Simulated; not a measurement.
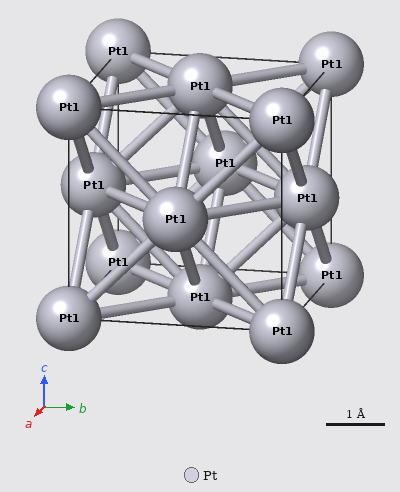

**Figure 1.** The structure as given in the input (ball-and-stick view of the cell 4 times as large as that of the calculation, set on its symmetry axes, seen slightly off an axis; atoms are numbered from 1 in the order of the input).

## Single-point calculation of Pt

The run: single-point calculation of Pt (1 atom in the cell). Method and program: DFT, PBE, plane waves, PAW, Ueff = 3 eV on Pt d, no spin polarisation.

The structure derives from an entry of the Crystallography Open Database. Figures and captions count atoms from 1; the log counts them from 0 in places.

## Input file
```yaml
crystal:
  lattice:
    - [0.0, 1.9174196095, 1.9174196095]
    - [1.9174196095, 0.0, 1.9174196095]
    - [1.9174196095, 1.9174196095, 0.0]
  atoms:
    - { symbol: Pt, position: [0.0, 0.0, 0.0] }
basis:
  ecutwfc: 420
kpoints:
  mp_grid: { grid: [20, 20, 20] }
hamiltonian:
  xc: pbe
  hubbard: { sites: [{ species: Pt, l: d, u_eff: 3.0 }], double_counting: fll }
scf:
  occupations: { method: fermi_dirac, width: 0.15 }
  convergence: { dr2_threshold: 1.0e-08 }
output:
  forces: true
  eigenvalues: true
  stress: true
```

Run on 1 thread of Intel Xeon (Sapphire Rapids), 32 GiB of memory available, shared host.

Run as:
```bash
dft run input.yaml --threads 1 --pin off --max-ram 3072MiB --backend cpu --events-out ev --progress --plain --runs-dir out
```

## Output
```
Warning: output.stress: scf.convergence.dr2_threshold = 1e-8 eV is looser than the 1e-10 eV advised for a printed stress (1e-10 eV for each atom of the cell: 1). What an SCF threshold leaves in a stress goes as its square root, and in the free energy as the threshold itself, and one threshold admits the most on a small cell: of the crystals measured, under no hybrid functional and no lock of the moments, on runs that ended without the residual-converged pass, on stresses that held no estimate of that error, the worst erred by over 100 MPa in a component at 1e-7 eV an atom and by under 5 at 1e-10. Set scf.convergence.dr2_threshold to 1e-10 eV or tighter. The threshold is an SCF's pass mark: one that does not reach it within its budget of iterations ends unconverged, or closes short of it on a stop that the run arms, and scf.convergence.dr2_threshold's page says what that costs each kind of run
Pt: projections on atomic orbitals take those of the free atom [Kr 4d10 4f14] 5s2 5p6 5d9 6s1, of charge +0.00 (hamiltonian.pseudopotentials.projection_atoms); the dataset's partial waves leave at most 9.1e-5 of an orbital's norm unspanned inside its sphere
Engine: dft, x86_64-unknown-linux-gnu
Pseudopotentials: kind: paw
Pseudopotential: Pt, paw, valence charge 18, recommended cutoff 420 eV (normal), Pt.paw
Functional definition: PBE
  parameter kappa = 0.804
  parameter beta = 0.06672455060314922
  exchange = pbe_x(kappa = kappa, mu = beta*pi^2/3)
  correlation = pbe_c(beta = beta)
Crystal: 1 atoms, lattice volume = 14.099 Å³
Basis set: ecut = 420 eV, 283 PW (Γ), exchange–correlation on 40×40×40 points (8 copies of the dense FFT grid, shifted against one another)
Bands: 13, of which v1, the nominal top of the filled ones, is band 9 counted from 1 (8 counted from 0)
Symmetry: 48 space group operations
Space group: Fm-3m (ITA 225), of the structure as read, at distance tolerance 2.4e-5 Å
k-points: 256 of 8000
Non-local potential: Pt, projectors of the file, l = 0: 3, l = 1: 2, l = 2: 2, l = 3: 1
PAW form: soft (Blöchl's): semilocal exchange-correlation on the pseudo side does not see the compensation charge
PAW one-centre angular grid: Pt, 590 points (default); XC on 64 Gauss nodes
Initial density: superposition of atomic densities (chi_scale 0.1, normalization cell)
Initial wavefunctions: pseudopotential atomic-orbital guess
Functional: x = pbe(κ = 0.804, μ = 0.2195149727645171), c = pbe(β = 0.06672455060314922)
SCF iter   1: F=—  HF=-12521.728710 eV  |F-HF|=—  |Δ(HF+E_count)|=         —  Δρ=7.09e-2  dr2=6.18e-1  ethr=3.10e-3  ⟨swp⟩=5.0  Hψ=17251  notcnv=0
preconditioner: auto → none  [metal: Δε(μ)=0.012 eV  Ē_g=15.676 eV  σ=0.150 eV  W_gap=0.02  n_scr=8 (ndim 8)  ℏωp=31.3 eV  f_vac=0.000  D(μ)=1.28/eV (n_scr^D=14)  sad-step TF]
SCF iter   2: F=—  HF=-12521.581998 eV  |F-HF|=—  |Δ(HF+E_count)|=   1.47e-1  Δρ=3.60e-2  dr2=1.44e-1  ethr=3.10e-3  ⟨swp⟩=2.0  Hψ=6273  notcnv=0
SCF iter   3: F=—  HF=-12521.545677 eV  |F-HF|=—  |Δ(HF+E_count)|=   3.63e-2  Δρ=3.94e-3  dr2=6.87e-4  ethr=8.03e-4  ⟨swp⟩=2.0  Hψ=5476  notcnv=0
SCF iter   4: F=—  HF=-12521.546525 eV  |F-HF|=—  |Δ(HF+E_count)|=   8.49e-4  Δρ=2.23e-4  dr2=1.87e-6  ethr=3.82e-6  ⟨swp⟩=2.3  Hψ=5403  notcnv=0
SCF iter   5: F=—  HF=-12521.546531 eV  |F-HF|=—  |Δ(HF+E_count)|=   5.22e-6  Δρ=1.55e-5  dr2=9.49e-9  ethr=5.56e-11  ⟨swp⟩=4.1  Hψ=17221  notcnv=0
SCF iter   6: F=-12521.546531 eV  HF=-12521.546531 eV  |F-HF|=1.65e-9  |Δ(HF+E_count)|=   1.38e-8  Δρ=4.32e-6  dr2=2.20e-9  ethr=5.27e-11  ⟨swp⟩=4.1  Hψ=10653  notcnv=0
SCF 1 converged in 6 iterations: F = -12521.546531 eV  dr2 = 2.20e-9
  greatest PAW one-centre occupation: 1.000 electrons in one spin orbital (limit 2), on the Pt atom at site 0 (counted from 0), in its partial waves of l = 0
```

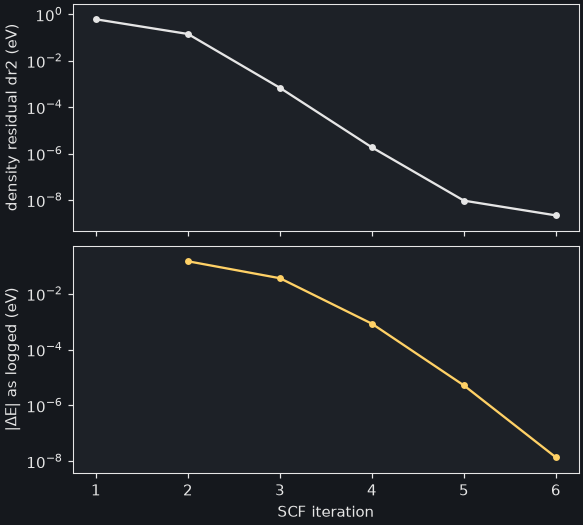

**Figure 2.** Convergence of the self-consistent field: density residual dr2 and size of the energy change against the SCF iteration. The residual falls at every step.

```
SCF converged after 6 iterations
Free energy (F): -12521.546531 eV
Harris-Foulkes:  -12521.546531 eV  (|F-HF|=1.65e-9)
Internal energy: -12521.457676 eV  (E = F + TS)
E sigma→0 (E₀):  -12521.502103 eV
Entropy (-TS):   -0.088855 eV (-88.855 meV/atom)
Fermi energy:    24.663441 eV
--- Per-component energies (eV) ---
  E_band       = -102.624965
  E_kinetic    = 643.067939
  E_local      = -1378.030689  (includes V_loc(G=0)·N_el)
  E_nonlocal   = 200.992942
  E_hartree    = 518.343212
  E_xc         = -263.333929
  E_vxc        = -304.943098  (∫ρ·V_xc dr)
  E_hubbard    = 1.314349  (on-site DFT+U / exact-exchange correction)
  E_vhub       = -10.892898  (the Hubbard potential's part of the band-sum identity)
  E_paw        = -9454.828290  (= ΣΔE_a)
  E_vpaw       = -289.507876  (= ΣTr[D̂ρ^β])
  E_aug_tail   = 0.000190  (compensation charges beyond the density's cutoff)
  E_ewald      = -2788.983401
  E_smearing   = -0.088855  (= −TS)
  E_closure    = -0.000000  (closes the sum)
  Σ components = -12521.546531   (vs F -12521.546531, Δ=0.00e0)
--- Forces (eV/Å), atoms counted from 1 ---
  atom   1  Pt     0.00000000     0.00000000    -0.00000000
  max |Σ_I F_I| component: 4.93e-32 eV/Å
--- Stress (GPa, compression-positive) ---
       35.155906       0.000000       0.000000
        0.000000      35.155906       0.000000
       -0.000000      -0.000000      35.155906
  P = ⅓ Tr σ = 35.1559 GPa (351.559 kbar)
--- Band table (eV; the first three rows and the last of 256) ---
  k-point 0: bands = ["-72.8787", "-26.8611", "-26.8611", "-26.8611", "14.5802", "20.3692", "20.3692", "20.3692", "22.5947", "22.5947", "39.9804", "45.3030", "45.3030"]
  k-point 1: bands = ["-72.8775", "-26.8769", "-26.8634", "-26.8634", "14.6888", "20.3167", "20.4145", "20.4145", "22.5673", "22.5673", "40.1579", "44.7414", "45.4753"]
  k-point 2: bands = ["-72.8743", "-26.9223", "-26.8698", "-26.8698", "15.0035", "20.1807", "20.5353", "20.5353", "22.5050", "22.5050", "40.6548", "43.5282", "45.9805"]
  k-point 255: bands = ["-72.8177", "-27.2775", "-27.2775", "-27.1050", "18.0166", "19.5175", "19.5175", "22.2030", "25.2359", "33.1975", "34.2783", "34.2783", "38.3105"]
Occupation matrices written to [file]
```

## Summary

| quantity | value |
| --- | --- |
| outcome | converged |
| space group (tolerance 0.01 Å) | Fm-3m (225) |
| electrons treated | 18 |
| free energy | −12521.5465 eV |
| Fermi energy | 24.663 eV |
| gap on the k-point mesh | none (metallic) |
| pressure | 35.16 GPa |
| largest force (length of the vector) | under 0.001 eV/Å |
| wall time | 4.3 s |
| peak memory | 0.38 GiB |

## Notes

Settings chosen away from the usual ones: scf.convergence.dr2_threshold set to 1e-08; hamiltonian.hubbard set to {"sites": [{"species": "Pt", "l": "d", "u_eff": 3.0}], "double_counting": "fll"}. Results for this metal are sensitive to the k-point mesh. The program warns: the SCF threshold is looser than advised for the printed stress. Spin–orbit coupling is left out, which matters for Pt. The cell is under a pressure of 35 GPa at this level, so it is not at its equilibrium volume.
